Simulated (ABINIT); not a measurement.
# RbBr (Pm-3m): G0W0 in ABINIT against the bands in the self-energy

How does the gap of RbBr (Pm-3m) converge in the bands in the self-energy?

Main program and level: ABINIT 10.8.3; LDA and many-body steps on it, plane waves.

## Step 1: The starting structure

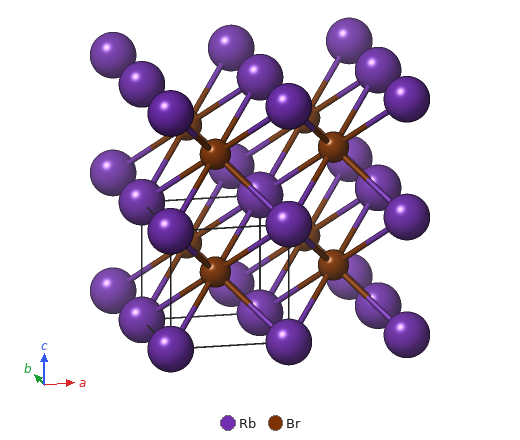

The cell as given, slightly off an axis (rubidium purple, bromine brown). 2×2×2 cells are drawn. Some periodic images of atoms are drawn too.

The cell and positions are those that the Materials Project relaxed with its own functionals (PBE, PBE+U or r2SCAN), kept fixed. This is not the form that RbBr usually takes at ambient conditions.

## Step 2: Screening, 4×4×4 mesh, 122 bands, screening to 176.9 eV

This step: ABINIT 10.8.3; RPA screening on LDA, plane waves, norm-conserving pseudopotentials.

The RPA dielectric matrix is built and inverted for each q.

File run.abi:

```
acell 3*1.0 Angstrom
rprim 
  4.126077300000 0.000000000000 0.000000000000
  0.000000000000 4.126077300000 0.000000000000
  0.000000000000 0.000000000000 4.126077300000
ntypat 2
znucl 37 35
natom 2
typat 1 2
xred 
  0.000000000000 0.000000000000 0.000000000000
  0.500000000000 0.500000000000 0.500000000000
pp_dirpath "pseudos"
pseudos "Rb.upf, Br.upf"
ecut 18
ngkpt 4 4 4
nshiftk 1
shiftk 0 0 0
kptopt 1
chksymbreak 0
istwfk *1
occopt 1
irdwfk 1
optdriver 3
nband 122
ecuteps 6.5
inclvkb 2
awtr 1
symchi 1
indata_prefix "in"
outdata_prefix "out"
tmpdata_prefix "tmp"
```

The run is started by

```
$ OMP_NUM_THREADS=1 mpirun -n 4 abinit run.abi > log
```

The log of the run:

```text
.Version 10.8.3 of ABINIT. v10.8.2 released Aug 2026.

 Symmetries : space group Pm -3 m (#221); Bravais cP (primitive cubic)
[... echo of the input left out ...]
== DATASET  1 ==================================================================
-   mpi_nproc: 4, omp_nthreads: 1 (-1 if OMP is not activated)

--- !DatasetInfo
iteration_state: {dtset: 1, }
dimensions: {natom: 2, nkpt: 10, mband: 122, nsppol: 1, nspinor: 1, nspden: 1, mpw: 1750, }
cutoff_energies: {ecut:  18.0, pawecutdg:  -1.0, }
electrons: {nelect:   1.60000000E+01, charge:   0.00000000E+00, occopt:   1.00000000E+00, tsmear:   1.00000000E-02, }

 SCREENING: Calculation of the susceptibility and dielectric matrices

 Based on a program developped by R.W. Godby, V. Olevano, G. Onida, and L. Reining.
 Incorporated in ABINIT by V. Olevano, G.-M. Rignanese, and M. Torrent.
.Using double precision arithmetic ; gwpc =  8

[... cell and pseudopotentials left out ...]
--------------------------------------------------------------------------------

 ==== K-mesh for the wavefunctions ====
 Number of points in the irreducible wedge :    10
[... list of points left out ...]
 Together with 48 symmetry operations and time-reversal symmetry
 yields    64 points in the full Brillouin Zone.

 ==== Q-mesh for the screening function ====
 Number of points in the irreducible wedge :    10
[... list of points left out ...]
 Together with 48 symmetry operations and time-reversal symmetry
 yields    64 points in the full Brillouin Zone.

 setmesh: FFT mesh size selected  =    24x   24x   24
          total number of points  =        13824

 vcoul_init : cutoff-mode = AUXILIARY_FUNCTION
 q-points for optical limit:   1
     1)      0.000010    0.000020    0.000030

- screening: taking advantage of time-reversal symmetry
- Maximum band index for partially occupied states nbvw = 8
- Remaining bands to be divided among processors   nbcw = 114
- Number of bands treated by each node ~28

 Number of electrons calculated from density =   16.0000; Expected =   16.0000
 average of density, n =  0.033753
 r_s =    1.9196
 omega_plasma =   17.7219 [eV]

 calculating chi0 at frequencies [eV] :
  1    0.000000E+00    0.000000E+00
  2    0.000000E+00    1.772194E+01

--------------------------------------------------------------------------------
  q-point number  1        q = ( 0.000000, 0.000000, 0.000000) [r.l.u.]
--------------------------------------------------------------------------------
[... chi0 elements left out ...]
 For q-point:  0.000010 0.000020 0.000030
  dielectric constant =   2.8692
  dielectric constant without local fields =   3.4053

  Average fulfillment of the sum rule on Im[epsilon] for q-point    1 :     86.08  [%]
[... wings left out ...]
  q-point number  2        q = ( 0.250000, 0.000000, 0.000000) [r.l.u.]
--------------------------------------------------------------------------------
[... chi0 elements left out ...]
  Average fulfillment of the sum rule on Im[epsilon] for q-point    2 :     94.22  [%]

 [... 8 further q-points ...]
```

It took 35 s on 4 MPI ranks of Arm Neoverse V2, shared host; peak memory 0.66 GiB.

Numbers from this step:

| Item | Value |
| --- | --- |
| ε∞ with local fields, on this mesh, along the program's q direction | 2.869 |
| the same without local fields | 3.405 |
| plasma frequency | 17.72 eV |
| plane waves in the screening matrix | 389 |

Local fields lower ε∞ by 16 %. On a Γ-centred mesh this coarse the value itself is usually too large, while a short band sum pulls it down.

## Step 3: 16 bands

This step: G0W0 on LDA, plane waves, norm-conserving pseudopotentials.

run.abi, as its differences from that of step 2:

```diff
@@ -23,8 +23,17 @@
 irdwfk 1
-optdriver 3
-nband 122
+optdriver 4
+nband 16
+gwcalctyp 0
+ecutsigx 18
+symsigma 1
+nkptgw 2
+kptgw 
+  0.5000000000 0.5000000000 0.0000000000
+  0.0000000000 0.0000000000 0.0000000000
+bdgw 
+  6 10
+  6 11
 ecuteps 6.5
-inclvkb 2
-awtr 1
-symchi 1
+irdscr 1
+ppmodel 1
 indata_prefix "in"
```

The log of the run:

```text
.Version 10.8.3 of ABINIT. v10.8.2 released Aug 2026.

 Symmetries : space group Pm -3 m (#221); Bravais cP (primitive cubic)
[... echo of the input left out ...]
== DATASET  1 ==================================================================
-   mpi_nproc: 4, omp_nthreads: 1 (-1 if OMP is not activated)

--- !DatasetInfo
iteration_state: {dtset: 1, }
dimensions: {natom: 2, nkpt: 10, mband: 16, nsppol: 1, nspinor: 1, nspden: 1, mpw: 1750, }
cutoff_energies: {ecut:  18.0, pawecutdg:  -1.0, }
electrons: {nelect:   1.60000000E+01, charge:   0.00000000E+00, occopt:   1.00000000E+00, tsmear:   1.00000000E-02, }

 SIGMA: Calculation of the GW corrections

 Based on a program developped by R.W. Godby, V. Olevano, G. Onida, and L. Reining.
 Incorporated in ABINIT by V. Olevano, G.-M. Rignanese, and M. Torrent.
.Using double precision arithmetic ; gwpc =  8

[... cell and pseudopotentials left out ...]
--------------------------------------------------------------------------------

 ==== K-mesh for the wavefunctions ====
 Number of points in the irreducible wedge :    10
[... list of points left out ...]
 Together with 48 symmetry operations and time-reversal symmetry
 yields    64 points in the full Brillouin Zone.

 ==== Q-mesh for screening function ====
 Number of points in the irreducible wedge :    10
[... list of points left out ...]
 Together with 48 symmetry operations and time-reversal symmetry
 yields    64 points in the full Brillouin Zone.

 vcoul_init : cutoff-mode = AUXILIARY_FUNCTION
 q-points for optical limit:   1
     1)      0.000010    0.000020    0.000030
 setmesh: FFT mesh size selected  =    30x   30x   30
          total number of points  =        27000

 Number of electrons calculated from density =   16.0000; Expected =   16.0000
 average of density, n =  0.033753
 r_s =    1.9196
 omega_plasma =   17.7219 [eV]

 === KS Band Gaps ===
  >>>> For spin  1
   Minimum direct gap =   3.8318 [eV], located at k-point      :   0.0000  0.0000  0.0000
   Fundamental gap    =   3.6730 [eV], Top of valence bands at :   0.5000  0.5000  0.0000
                                       Bottom of conduction at :   0.0000  0.0000  0.0000
 SIGMA fundamental parameters:
 PLASMON POLE MODEL  1
 number of plane-waves for SigmaX                 1743
 number of plane-waves for SigmaC and W            389
 number of plane-waves for wavefunctions          1743
 number of bands                                    16
 number of independent spin polarizations            1
 number of spinorial components                      1
 number of k-points in IBZ                          10
 number of q-points in IBZ                          10
 number of symmetry operations                      48
 number of k-points in BZ                           64
 number of q-points in BZ                           64
 number of frequencies for dSigma/dE                 9
 frequency step for dSigma/dE [eV]                0.25
 number of omega for Sigma on real axis              0
 max omega for Sigma on real axis  [eV]           0.00
 zcut for avoiding poles [eV]                     0.10

 EPSILON^-1 parameters (SCR file):
 dimension of the eps^-1 matrix on file            389
 dimension of the eps^-1 matrix used               389
 number of plane-waves for wavefunctions          1743
 number of bands                                   122
 number of q-points in IBZ                          10
 number of frequencies                               2
 number of real frequencies                          1
 number of imag frequencies                          1

 matrix elements of self-energy operator (all in [eV])

 Perturbative Calculation

--- !SelfEnergy_ee
iteration_state: {dtset: 1, }
kpoint     : [   0.500,    0.500,    0.000, ]
spin       : 1
KS_gap     :    4.993
QP_gap     :    7.370
Delta_QP_KS:    2.376
data: !SigmaeeData |
     Band     E0 <VxcDFT>   SigX SigC(E0)      Z dSigC/dE  Sig(E)    E-E0       E
        6  -1.140 -12.018 -16.113   3.414   0.817  -0.224 -12.575  -0.557  -1.697
        7  -1.140 -12.018 -16.113   3.414   0.817  -0.224 -12.575  -0.557  -1.697
        8  -0.062 -12.756 -16.559   3.455   0.823  -0.215 -13.042  -0.286  -0.348
        9   4.931  -7.756  -3.282  -2.082   0.874  -0.144  -5.665   2.091   7.022
       10   5.895  -8.394  -3.752  -1.954   0.874  -0.144  -6.044   2.350   8.245

--- !SelfEnergy_ee
iteration_state: {dtset: 1, }
kpoint     : [   0.000,    0.000,    0.000, ]
spin       : 1
KS_gap     :    3.832
QP_gap     :    6.013
Delta_QP_KS:    2.181
data: !SigmaeeData |
     Band     E0 <VxcDFT>   SigX SigC(E0)      Z dSigC/dE  Sig(E)    E-E0       E
        6  -0.221 -12.661 -16.491   3.445   0.823  -0.215 -12.978  -0.316  -0.537
        7  -0.221 -12.661 -16.491   3.445   0.823  -0.215 -12.978  -0.316  -0.537
        8  -0.221 -12.661 -16.491   3.445   0.823  -0.215 -12.978  -0.316  -0.537
        9   3.611  -7.954  -3.630  -2.180   0.870  -0.150  -6.089   1.865   5.476
       10   5.256  -7.801  -3.306  -2.049   0.874  -0.145  -5.664   2.136   7.393
       11   5.256  -7.801  -3.306  -2.049   0.874  -0.145  -5.664   2.136   7.393

== END DATASET(S) ==============================================================
================================================================================

 -outvars: echo values of variables after computation  --------
           etotal      0.0000000000E+00
            nband          16
             nkpt          10
          spgroup         221
 [... the other variables as echoed above ...]

 Calculation completed.
```

Elapsed: 5.7 s, on 4 MPI ranks; peak memory 0.72 GiB.

Numbers from this step:

| Item | Value |
| --- | --- |
| G0W0 gap on the points computed | 5.824 eV |
| starting gap on the mesh | 3.673 eV |
| k of the valence top | 0.5, 0.5, 0 |
| k of the conduction bottom | 0, 0, 0 |
| Z at the valence top | 0.823 |
| Z at the conduction bottom | 0.87 |
| least direct G0W0 gap on the computed points | 6.013 eV |

## Step 4: 18 bands

run.abi, as its differences from that of step 3:

```diff
@@ -24,3 +24,3 @@
 optdriver 4
-nband 16
+nband 18
 gwcalctyp 0
```

The log of the run:

```text
.Version 10.8.3 of ABINIT. v10.8.2 released Aug 2026.

 Symmetries : space group Pm -3 m (#221); Bravais cP (primitive cubic)
[... echo of the input left out ...]
== DATASET  1 ==================================================================
-   mpi_nproc: 4, omp_nthreads: 1 (-1 if OMP is not activated)

--- !DatasetInfo
iteration_state: {dtset: 1, }
dimensions: {natom: 2, nkpt: 10, mband: 18, nsppol: 1, nspinor: 1, nspden: 1, mpw: 1750, }
cutoff_energies: {ecut:  18.0, pawecutdg:  -1.0, }
electrons: {nelect:   1.60000000E+01, charge:   0.00000000E+00, occopt:   1.00000000E+00, tsmear:   1.00000000E-02, }

 SIGMA: Calculation of the GW corrections

 Based on a program developped by R.W. Godby, V. Olevano, G. Onida, and L. Reining.
 Incorporated in ABINIT by V. Olevano, G.-M. Rignanese, and M. Torrent.
.Using double precision arithmetic ; gwpc =  8

[... cell and pseudopotentials left out ...]
--------------------------------------------------------------------------------

 ==== K-mesh for the wavefunctions ====
 Number of points in the irreducible wedge :    10
[... list of points left out ...]
 Together with 48 symmetry operations and time-reversal symmetry
 yields    64 points in the full Brillouin Zone.

 ==== Q-mesh for screening function ====
 Number of points in the irreducible wedge :    10
[... list of points left out ...]
 Together with 48 symmetry operations and time-reversal symmetry
 yields    64 points in the full Brillouin Zone.

 vcoul_init : cutoff-mode = AUXILIARY_FUNCTION
 q-points for optical limit:   1
     1)      0.000010    0.000020    0.000030
 setmesh: FFT mesh size selected  =    30x   30x   30
          total number of points  =        27000

 Number of electrons calculated from density =   16.0000; Expected =   16.0000
[...]
number of omega for Sigma on real axis              0
 max omega for Sigma on real axis  [eV]           0.00
 zcut for avoiding poles [eV]                     0.10

 EPSILON^-1 parameters (SCR file):
 dimension of the eps^-1 matrix on file            389
 dimension of the eps^-1 matrix used               389
 number of plane-waves for wavefunctions          1743
 number of bands                                   122
 number of q-points in IBZ                          10
 number of frequencies                               2
 number of real frequencies                          1
 number of imag frequencies                          1

 matrix elements of self-energy operator (all in [eV])

 Perturbative Calculation

--- !SelfEnergy_ee
iteration_state: {dtset: 1, }
kpoint     : [   0.500,    0.500,    0.000, ]
spin       : 1
KS_gap     :    4.993
QP_gap     :    7.323
Delta_QP_KS:    2.330
data: !SigmaeeData |
     Band     E0 <VxcDFT>   SigX SigC(E0)      Z dSigC/dE  Sig(E)    E-E0       E
        6  -1.140 -12.018 -16.113   3.258   0.814  -0.228 -12.700  -0.681  -1.821
        7  -1.140 -12.018 -16.113   3.258   0.814  -0.228 -12.700  -0.681  -1.821
        8  -0.062 -12.756 -16.559   3.324   0.821  -0.218 -13.149  -0.393  -0.455
[...]
--- !SelfEnergy_ee
iteration_state: {dtset: 1, }
kpoint     : [   0.000,    0.000,    0.000, ]
spin       : 1
KS_gap     :    3.832
QP_gap     :    6.009
Delta_QP_KS:    2.178
data: !SigmaeeData |
     Band     E0 <VxcDFT>   SigX SigC(E0)      Z dSigC/dE  Sig(E)    E-E0       E
[...]
10   5.256  -7.801  -3.306  -2.174   0.870  -0.149  -5.781   2.019   7.276
       11   5.256  -7.801  -3.306  -2.174   0.870  -0.149  -5.781   2.019   7.276

== END DATASET(S) ==============================================================
================================================================================

 -outvars: echo values of variables after computation  --------
           etotal      0.0000000000E+00
            nband          18
             nkpt          10
          spgroup         221
 [... the other variables as echoed above ...]

 Calculation completed.
```

Elapsed: 6.5 s, on 4 MPI ranks; peak memory 0.72 GiB; 26 s of CPU time.

This step gave:

```yaml
g0w0_gap_on_the_points_computed: 5.808 eV
starting_gap_on_the_mesh: 3.673 eV
k_of_the_valence_top: 0.5, 0.5, 0
k_of_the_conduction_bottom: 0, 0, 0
z_at_the_valence_top: 0.821
z_at_the_conduction_bottom: 0.867
least_direct_g0w0_gap_on_the_computed_points: 6.01 eV
```

(Continued in part 2 of 2.)

[Paths, hosts, dates, memory and timing lines, banners, echoed tables and standing remarks are left out of the program output.]

[Logs are printed without paths, hosts, clocks, repeated set-up lines and the standing remarks that a program may print on its own settings, such as how far it seeks lower states.]

[Runs of the session that timed out or met a known fault of the program may be left out.]

[Hosts, paths, dates, database ids (printed as entryN), source tags and the programs' standing remarks are cut or masked in the printed files.]

[G0W0 gaps are taken among the corrected bands and points alone; a level outside them can change the order at an edge.]

[Where the unnamed code stands beside ABINIT at settings called matched, ABINIT's density can come from a denser mesh and the files from another edition; pairs whose starting gaps differed by over 0.03 eV were left out, so agreement reads better than it is.]
